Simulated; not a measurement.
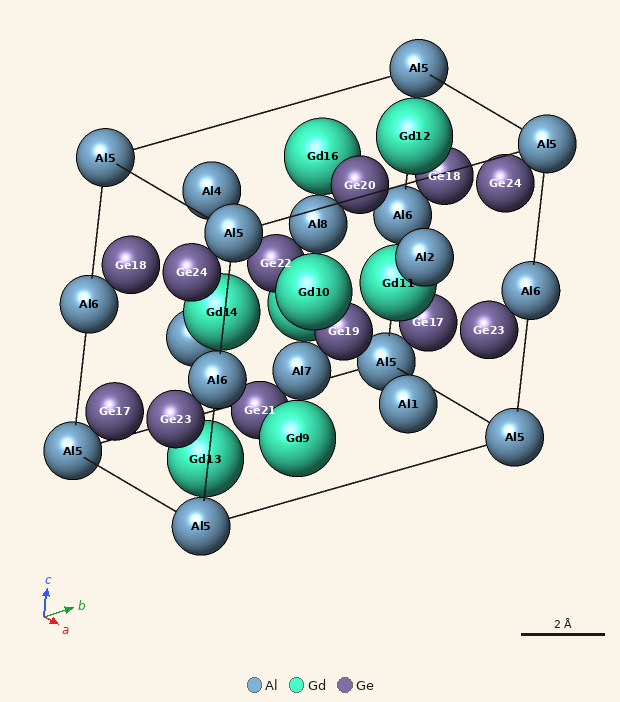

Figure 1. The input geometry (spheres-only view of the cell of the calculation, seen slightly off an axis; atoms are numbered from 1 in the order of the input). An atom can appear more than once, as a periodic image.

# Single-point calculation, with input and output: GdAlGe (part 1 of 2)

- system: GdAlGe (24 atoms in the cell)
- method: DFT, PBEsol, plane waves, PAW, Ueff = 4 eV on Gd f, spin-polarised

The structure derives from a Materials Project entry. Figures and captions count atoms from 1; the log counts them from 0 in places.

The program's output:
```
Al: projections on atomic orbitals take those of the free atom [Ne] 3s2 3p1, of charge +0.00 (hamiltonian.pseudopotentials.projection_atoms); the dataset's partial waves leave at most 3.3e-8 of an orbital's norm unspanned inside its sphere
Gd: projections on atomic orbitals take those of the free atom [Kr 4d10] 4f7 5s2 5p6 5d1 6s2, of charge +0.00 (hamiltonian.pseudopotentials.projection_atoms); the dataset's partial waves leave at most 2.5e-4 of an orbital's norm unspanned inside its sphere
Ge: projections on atomic orbitals take those of the free atom [Ar] 3d10 4s2 4p2, of charge +0.00 (hamiltonian.pseudopotentials.projection_atoms); the dataset's partial waves leave at most 1.2e-6 of an orbital's norm unspanned inside its sphere
Engine: dft, aarch64-unknown-linux-gnu
Pseudopotentials: kind: paw
Pseudopotential: Al, paw, valence charge 3, recommended cutoff 420 eV (normal), Al.paw
Pseudopotential: Gd, paw, valence charge 18, recommended cutoff 420 eV (normal), Gd.paw
Pseudopotential: Ge, paw, valence charge 14, recommended cutoff 420 eV (normal), Ge.paw
Functional definition: PBEsol
  exchange = pbesol_x
  correlation = pbesol_c
Crystal: 24 atoms, lattice volume = 484.000 Å³
Basis set: ecut = 420 eV, 9493 PW (Γ), exchange–correlation on 108×108×120 points (8 copies of the dense FFT grid, shifted against one another)
Bands: 205, of which v1, the nominal top of the filled ones, is band 140 counted from 1 (139 counted from 0)
Symmetry: 16 space group operations
Space group: Cmcm (ITA 63), of the structure as read, at distance tolerance 7.9e-5 Å
Magnetic group: BNS 63.457 (UNI 555), of the structure as read, at distance tolerance 7.9e-5 Å
k-points: 10 of 27
Non-local potential: Al, projectors of the file, l = 0: 2, l = 1: 2, l = 2: 1
Non-local potential: Gd, projectors of the file, l = 0: 3, l = 1: 2, l = 2: 2, l = 3: 3
Non-local potential: Ge, projectors of the file, l = 0: 2, l = 1: 2, l = 2: 3, l = 3: 1
PAW form: soft (Blöchl's): semilocal exchange-correlation on the pseudo side does not see the compensation charge
PAW frozen core: Al, regenerated for the run's functional, and the local potential with it (the file was generated under x = pbe(κ = 0.804, μ = 0.2195149727645171), c = pbe(β = 0.06672455060314922))
PAW frozen core: Gd, regenerated for the run's functional, and the local potential with it (the file was generated under x = pbe(κ = 0.804, μ = 0.2195149727645171), c = pbe(β = 0.06672455060314922))
PAW frozen core: Ge, regenerated for the run's functional, and the local potential with it (the file was generated under x = pbe(κ = 0.804, μ = 0.2195149727645171), c = pbe(β = 0.06672455060314922))
PAW one-centre angular grid: Al, 110 points (default); XC on 64 Gauss nodes
PAW one-centre angular grid: Gd, 590 points (default); XC on 64 Gauss nodes
PAW one-centre angular grid: Ge, 590 points (default); XC on 64 Gauss nodes
Initial density: superposition of atomic densities (chi_scale 0.1, normalization cell, long waves kept (reshape's long-wave potential 0.00 eV rms))
Starting moments: Σ|m| = 61.12 μB on 8 of 24 sites
Initial wavefunctions: pseudopotential atomic-orbital guess
Functional: x = pbesol(κ = 0.804, μ = 0.12345679012345678), c = pbesol(β = 0.046)
SCF iter   1: F=—  HF=-112044.837069 eV  |F-HF|=—  |Δ(HF+E_count)|=         —  Δρ=1.99e-1 (↑1.68e-1 ↓1.99e-1)  dr2=1.66e1  dr2_m=1.48e2  M=59.493 μB ∫|m|=61.476 μB  β_m=1.00  ethr=3.10e-3  ⟨swp⟩=6.0  Hψ=15271  notcnv=0  defer=29
preconditioner: auto → Kerker (q_TF=auto, 2.490 Å⁻¹)  [metal: Δε(μ)=0.019 eV  Ē_g=14.872 eV  σ=0.010 eV  W_gap=0.42  n_scr=120 (ndim 8)  ℏωp=27.4 eV  f_vac=0.000  D(μ)=21.76/eV (n_scr^D=196)]
spin=Collinear: Kerker preconditioning applied to the charge; magnetization (m = ρ↑ − ρ↓) channel mixes plain (no charge-response kernel on spin).
SCF iter   2: F=—  HF=-112019.227496 eV  |F-HF|=—  |Δ(HF+E_count)|=    2.56e1  S|Δr|=    0.00e0  Δρ=2.76e-2 (↑1.50e-2 ↓2.76e-2)  dr2=8.53e0  dr2_m=7.84e-1  M=57.333 μB ∫|m|=59.192 μB  β_m=0.30  ethr=3.10e-3  ⟨swp⟩=2.5  Hψ=8254  notcnv=0  defer=583
preconditioner: auto → Resta (q_TF=auto, 2.490 Å⁻¹)  ε∞=4.2  [insulator: Δε(μ)=0.021 eV  Ē_g=15.277 eV  σ=0.010 eV  W_gap=0.64  n_scr=120 (ndim 8)  ℏωp=27.4 eV  f_vac=0.000  D(μ)=23.35/eV (n_scr^D=208)  ε∞_Penn≈4.2]
spin=Collinear: Resta preconditioning applied to the charge; magnetization (m = ρ↑ − ρ↓) channel mixes plain (no charge-response kernel on spin).
SCF iter   3: F=—  HF=-112044.188116 eV  |F-HF|=—  |Δ(HF+E_count)|=    2.50e1  S|Δr|=    0.00e0  Δρ=1.37e-2 (↑1.31e-2 ↓1.37e-2)  dr2=3.28e-1  dr2_m=7.25e-1  M=57.363 μB ∫|m|=58.839 μB  β_m=0.30  ethr=3.05e-3  ⟨swp⟩=3.1  Hψ=7811  notcnv=0  defer=585
SCF iter   4: F=—  HF=-112054.470678 eV  |F-HF|=—  |Δ(HF+E_count)|=    1.03e1  S|Δr|=    0.00e0  Δρ=9.82e-3 (↑9.82e-3 ↓8.53e-3)  dr2=9.46e-2  dr2_m=3.53e-1  M=56.973 μB ∫|m|=58.560 μB  β_m=0.30  ethr=1.17e-4  ⟨swp⟩=3.5  Hψ=8547  notcnv=0  defer=583
SCF iter   5: F=—  HF=-112059.290728 eV  |F-HF|=—  |Δ(HF+E_count)|=    4.82e0  S|Δr|=    0.00e0  Δρ=6.14e-3 (↑6.14e-3 ↓5.48e-3)  dr2=1.65e-2  dr2_m=1.47e-1  M=56.907 μB ∫|m|=58.427 μB  β_m=0.30  ethr=3.38e-5  ⟨swp⟩=3.7  Hψ=8710  notcnv=0  defer=583
SCF iter   6: F=—  HF=-112061.639248 eV  |F-HF|=—  |Δ(HF+E_count)|=    2.35e0  S|Δr|=    0.00e0  Δρ=4.30e-3 (↑4.30e-3 ↓3.47e-3)  dr2=2.46e-3  dr2_m=6.67e-2  M=56.901 μB ∫|m|=58.332 μB  β_m=0.30  ethr=5.88e-6  ⟨swp⟩=3.5  Hψ=8911  notcnv=0  defer=583
SCF iter   7: F=—  HF=-112062.808650 eV  |F-HF|=—  |Δ(HF+E_count)|=    1.17e0  S|Δr|=    0.00e0  Δρ=2.99e-3 (↑2.99e-3 ↓2.24e-3)  dr2=2.25e-3  dr2_m=3.01e-2  M=56.913 μB ∫|m|=58.261 μB  β_m=0.30  ethr=8.79e-7  ⟨swp⟩=3.5  Hψ=9681  notcnv=0  defer=583
SCF iter   8: F=—  HF=-112063.391294 eV  |F-HF|=—  |Δ(HF+E_count)|=   5.83e-1  S|Δr|=    0.00e0  Δρ=1.91e-3 (↑1.35e-3 ↓1.91e-3)  dr2=3.29e-3  dr2_m=1.13e-2  M=56.896 μB ∫|m|=58.202 μB  β_m=0.30  ethr=8.03e-7  ⟨swp⟩=4.3  Hψ=8916  notcnv=0  defer=583
SCF iter   9: F=—  HF=-112063.676632 eV  |F-HF|=—  |Δ(HF+E_count)|=   2.85e-1  S|Δr|=    0.00e0  Δρ=1.23e-3 (↑1.09e-3 ↓1.23e-3)  dr2=1.73e-4  dr2_m=5.93e-3  M=56.850 μB ∫|m|=58.150 μB  β_m=0.30  ethr=8.03e-7  ⟨swp⟩=2.8  Hψ=7618  notcnv=0  defer=583
Mixer restart at iter 9: flushing history
spin-set hold released at iteration 9 (site moments contracting): the magnetisation degrees of freedom join the quasi-Newton model from the next iteration; the mixer history was flushed
SCF iter  10: F=—  HF=-112063.822175 eV  |F-HF|=—  |Δ(HF+E_count)|=   1.46e-1  S|Δr|=    0.00e0  Δρ=8.36e-4 (↑8.09e-4 ↓8.36e-4)  dr2=7.13e-5  dr2_m=2.99e-3  M=56.806 μB ∫|m|=58.105 μB  β_m=0.65  ethr=6.19e-8  ⟨swp⟩=2.9  Hψ=8332  notcnv=0  defer=583
SCF iter  11: F=—  HF=-112063.970541 eV  |F-HF|=—  |Δ(HF+E_count)|=   1.48e-1  S|Δr|=    0.00e0  Δρ=4.84e-4 (↑4.84e-4 ↓1.77e-4)  dr2=1.09e-3  dr2_m=3.58e-4  M=56.609 μB ∫|m|=57.957 μB  β_m=0.59  ethr=2.55e-8  ⟨swp⟩=4.2  Hψ=11188  notcnv=0  defer=583
SCF iter  12: F=—  HF=-112063.970235 eV  |F-HF|=—  |Δ(HF+E_count)|=   3.07e-4  S|Δr|=    0.00e0  Δρ=1.89e-4 (↑1.89e-4 ↓1.74e-4)  dr2=9.42e-5  dr2_m=1.31e-4  M=56.567 μB ∫|m|=57.945 μB  β_m=0.74  ethr=2.55e-8  ⟨swp⟩=3.2  Hψ=8699  notcnv=0  defer=583
SCF iter  13: F=—  HF=-112063.970555 eV  |F-HF|=—  |Δ(HF+E_count)|=   3.20e-4  S|Δr|=    0.00e0  Δρ=1.32e-4 (↑1.32e-4 ↓1.11e-4)  dr2=3.95e-5  dr2_m=5.86e-5  M=56.505 μB ∫|m|=57.922 μB  β_m=0.87  ethr=2.55e-8  ⟨swp⟩=2.3  Hψ=7431  notcnv=0  defer=583
SCF iter  14: F=—  HF=-112063.970769 eV  |F-HF|=—  |Δ(HF+E_count)|=   2.14e-4  S|Δr|=    0.00e0  Δρ=3.95e-5 (↑3.95e-5 ↓3.34e-5)  dr2=3.50e-6  dr2_m=5.30e-6  M=56.459 μB ∫|m|=57.904 μB  β_m=0.94  ethr=1.41e-8  ⟨swp⟩=2.0  Hψ=6273  notcnv=0  defer=583
SCF iter  15: F=—  HF=-112063.970787 eV  |F-HF|=—  |Δ(HF+E_count)|=   1.85e-5  S|Δr|=    0.00e0  Δρ=7.99e-6 (↑7.89e-6 ↓7.99e-6)  dr2=5.73e-7  dr2_m=1.47e-7  M=56.452 μB ∫|m|=57.898 μB  β_m=0.80  ethr=1.25e-9  ⟨swp⟩=3.0  Hψ=6972  notcnv=0  defer=583
SCF iter  16: F=-112063.970787 eV  HF=-112063.970787 eV  |F-HF|=1.22e-7  |Δ(HF+E_count)|=   4.85e-7  S|Δr|=    0.00e0  Δρ=4.63e-6 (↑4.56e-6 ↓4.63e-6)  dr2=5.01e-8  dr2_m=8.30e-8  M=56.452 μB ∫|m|=57.898 μB  ethr=3.57e-11  ⟨swp⟩=11.6  Hψ=22492  notcnv=0
SCF 1 converged in 16 iterations: F = -112063.970787 eV  dr2 = 5.01e-8
  greatest PAW one-centre occupation: 0.998 electrons in one spin orbital (limit 2), on the Ge atom at site 19 (counted from 0), in its partial waves of l = 2
```

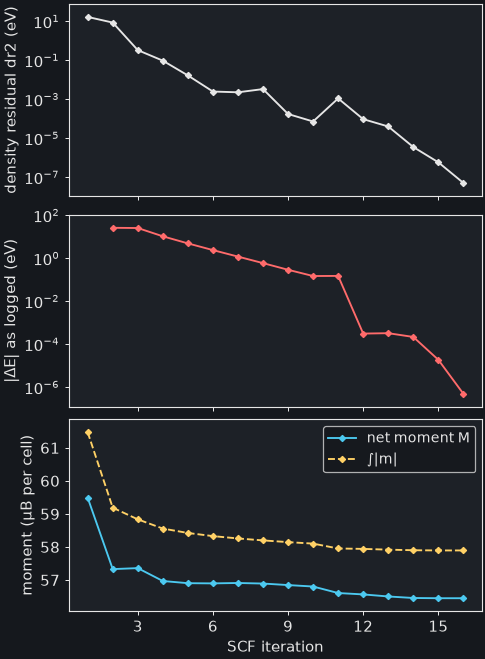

Figure 2. Convergence of the self-consistent field: density residual dr2, size of the energy change and magnetic moment against the SCF iteration. The residual comes down, with one marked jump up, by a factor of about 15, at step 11. The net moment goes from 59.5 to 56.5 μB per cell.

```
this state was not tested for a lower state beside it, because cold or Methfessel-Paxton smearing, or corrected tetrahedra, fill the levels in a way that the test cannot read (fill_not_monotonic; see scf.lower_state_search)
SCF converged after 16 iterations
Magnetization: 56.4516 μB (168.2258 up, 111.7742 down)
Absolute magnetization: 57.8911 μB (∫|ρ↑−ρ↓|, with the PAW one-centre terms)
Spin contamination: 0.1337 ħ² per cell (⟨S²⟩ above its minimum at these occupations)
Per-site moments (μB) at R_I (Å): [(-0.0315020784178055, 1.118630603832913), (-0.0315020784178063, 1.1186306038329128), (-0.03150207841780503, 1.118630603832913), (-0.03150207841780503, 1.118630603832913), (-0.031502078417805134, 1.118630603832913), (-0.03150207841780601, 1.1186306038329128), (-0.03150207841780637, 1.1186306038329132), (-0.03150207841780609, 1.118630603832913), (7.034075001096056, 1.2131683496135426), (7.034075001096054, 1.2131683496135421), (7.034075001096053, 1.2131683496135428), (7.034075001096054, 1.2131683496135426), (7.0340750010960535, 1.2131683496135428), (7.034075001096054, 1.2131683496135426), (7.034075001096055, 1.2131683496135428), (7.034075001096053, 1.2131683496135426), (-0.032150508295113574, 1.118630603832913), (-0.032150508295113164, 1.118630603832913), (-0.03215050829511385, 1.118630603832913), (-0.03215050829511346, 1.1186306038329128), (-0.03215050829511576, 1.118630603832913), (-0.03215050829511544, 1.118630603832913), (-0.03215050829511534, 1.1186306038329128), (-0.03215050829511533, 1.1186306038329128)]
Free energy (F): -112063.970787 eV
Harris-Foulkes:  -112063.970787 eV  (|F-HF|=1.22e-7)
Internal energy: -112063.970623 eV  (E = F + TS)
E sigma→0 (E₀):  -112063.970732 eV
Entropy (-TS):   -0.000164 eV (-0.007 meV/atom)
Fermi energy:    12.240368 eV
Step filling:    the computed levels leave a gap of 0.0048 eV = 0.5 smearing widths at the electron count; against every level under it full and every level over it empty, smearing changes F+E_penalty+E_count by -0.013 meV and its σ→0 estimate by +0.041 meV
--- Per-component energies (eV) ---
  E_band       = -907.007119
  E_kinetic    = 4344.127178
  E_local      = -36189.595652  (includes V_loc(G=0)·N_el)
  E_nonlocal   = 5743.212446
  E_hartree    = 15733.293674
  E_xc         = -2792.891581
  E_vxc        = -2802.882298  (∫ρ·V_xc dr)
  E_hubbard    = 0.635200  (on-site DFT+U / exact-exchange correction)
  E_vhub       = -111.152848  (the Hubbard potential's part of the band-sum identity)
  E_paw        = -70227.842294  (= ΣΔE_a)
  E_vpaw       = -3357.302197  (= ΣTr[D̂ρ^β])
  E_aug_tail   = 0.002418  (compensation charges beyond the density's cutoff)
  E_ewald      = -28687.697981
  E_core_change = 12.785969  (= ΣΔE_core)
  E_smearing   = -0.000164  (= −TS)
  E_closure    = -0.000000  (closes the sum)
  Σ components = -112063.970787   (vs F -112063.970787, Δ=0.00e0)
--- Forces (eV/Å), atoms counted from 1 ---
  atom   1  Al     0.00000000     0.00000000     0.00000000
  atom   2  Al     0.00000000    -0.00000000     0.00000000
  atom   3  Al     0.00000000     0.00000000     0.00000000
  atom   4  Al     0.00000000     0.00000000     0.00000000
  atom   5  Al     0.00000000     0.00000000     0.00000000
  atom   6  Al     0.00000000     0.00000000     0.00000000
  atom   7  Al    -0.00000000     0.00000000     0.00000000
  atom   8  Al    -0.00000000    -0.00000000     0.00000000
  atom   9  Gd     0.00000000    -0.08976348    -0.00000000
  atom  10  Gd     0.00000000    -0.08976348    -0.00000000
  atom  11  Gd     0.00000000    -0.08976348    -0.00000000
  atom  12  Gd     0.00000000    -0.08976348    -0.00000000
  atom  13  Gd    -0.00000000     0.08976348     0.00000000
  atom  14  Gd    -0.00000000     0.08976348     0.00000000
  atom  15  Gd    -0.00000000     0.08976348     0.00000000
  atom  16  Gd    -0.00000000     0.08976348     0.00000000
  atom  17  Ge     0.00000000     0.00457338     0.00000000
  atom  18  Ge    -0.00000000     0.00457338     0.00000000
  atom  19  Ge     0.00000000     0.00457338     0.00000000
  atom  20  Ge    -0.00000000     0.00457338     0.00000000
  atom  21  Ge     0.00000000    -0.00457338    -0.00000000
  atom  22  Ge     0.00000000    -0.00457338    -0.00000000
  atom  23  Ge    -0.00000000    -0.00457338    -0.00000000
  atom  24  Ge     0.00000000    -0.00457338    -0.00000000
  max |Σ_I F_I| component: 2.43e-17 eV/Å
--- Stress (GPa, compression-positive) ---
        0.018557      -0.000000       0.013238
       -0.000000      -0.099513      -0.000000
        0.013238      -0.000000       0.492328
  P = ⅓ Tr σ = 0.1371 GPa (1.371 kbar)
--- Band table (eV; the first three rows and the last of 20) ---
  k-point 0 ↑: bands = ["-32.7688", "-32.7549", "-32.7549", "-32.7505", "-32.7505", "-32.7503", "-32.7503", "-32.7414", "-11.8024", "-11.8009", "-11.8009", "-11.7937", "-11.7937", "-11.7909", "-11.7909", "-11.7877", "-11.7857", "-11.7855", "-11.7855", "-11.7844", "-11.7844", "-11.7830", "-11.7814", "-11.7814", "-11.7801", "-11.7801", "-11.7798", "-11.7795", "-11.7795", "-11.7784", "-11.7784", "-11.7766", "-11.7515", "-11.7515", "-11.7512", "-11.7509", "-11.7509", "-11.7475", "-11.7456", "-11.7456",
      "-11.7418", "-11.7418", "-11.7386", "-11.7368", "-11.7368", "-11.7338", "-11.7338", "-11.7325", "-10.3402", "-10.3334", "-10.3334", "-10.3018", "-10.3018", "-10.3015", "-10.3015", "-10.2356", "-10.2261", "-10.2159", "-10.2159", "-10.1891", "-10.1891", "-10.1157", "-10.0955", "-10.0955", "-10.0856", "-10.0856", "-10.0754", "-10.0754", "-10.0645", "-10.0645", "-10.0278", "-9.9990", "1.3543", "2.8634", "2.8634", "3.2151", "3.2151", "3.4778", "4.1339", "4.1339",
      "5.1595", "5.1595", "5.4727", "5.4727", "5.4731", "5.4731", "5.4771", "5.4880", "5.4893", "5.4893", "5.4915", "5.4915", "5.4928", "5.4928", "5.4961", "5.4993", "5.5019", "5.5019", "5.5037", "5.5071", "5.5099", "5.5099", "5.5167", "5.5167", "5.5187", "5.5224", "5.5237", "5.5237", "5.5238", "5.5238", "5.5244", "5.5255", "5.5255", "5.5259", "5.5316", "5.5316", "5.5317", "5.5317", "5.5363", "5.5363",
      "5.5376", "5.5382", "5.5382", "5.5436", "5.5455", "5.5455", "5.5484", "5.5484", "5.5494", "5.5604", "5.5604", "5.5646", "5.5646", "5.5699", "5.5949", "5.5949", "5.6087", "5.6087", "6.6793", "6.6793", "6.9736", "6.9736", "7.4053", "8.5342", "8.5342", "8.7405", "9.5351", "9.6514", "9.6514", "9.9508", "9.9815", "9.9815", "10.3184", "10.3444", "10.3444", "10.4622", "10.4622", "10.5113", "10.5155", "10.8464",
      "10.8464", "10.8781", "10.8781", "11.4666", "11.5510", "11.5510", "11.7099", "11.7099", "11.7112", "11.7112", "12.8886", "13.1120", "13.1120", "13.1217", "13.2802", "13.2802", "13.6096", "13.6096", "14.0887", "14.0887", "14.1784", "14.1784", "14.4682", "14.6494", "14.9505", "15.1050", "15.1050", "15.3426", "15.3639", "15.3639", "15.4688", "15.4688", "15.5514", "15.5514", "15.9896", "16.1604", "16.1604", "16.2017", "16.2017", "16.3108",
      "16.3108", "16.3131", "16.4695", "16.6578", "16.8304"]
```

Run time: the run behind this (24 atoms in its input) took 57 s of wall time on 8 threads of Arm Neoverse V1, with a peak memory of 5 GiB. Command: `dft run input.yaml --threads 8 --pin off --max-ram 14336MiB --backend cpu --events-out ev --progress --plain --runs-dir out`. The host was shared, so the time is rough. The program was a development build.
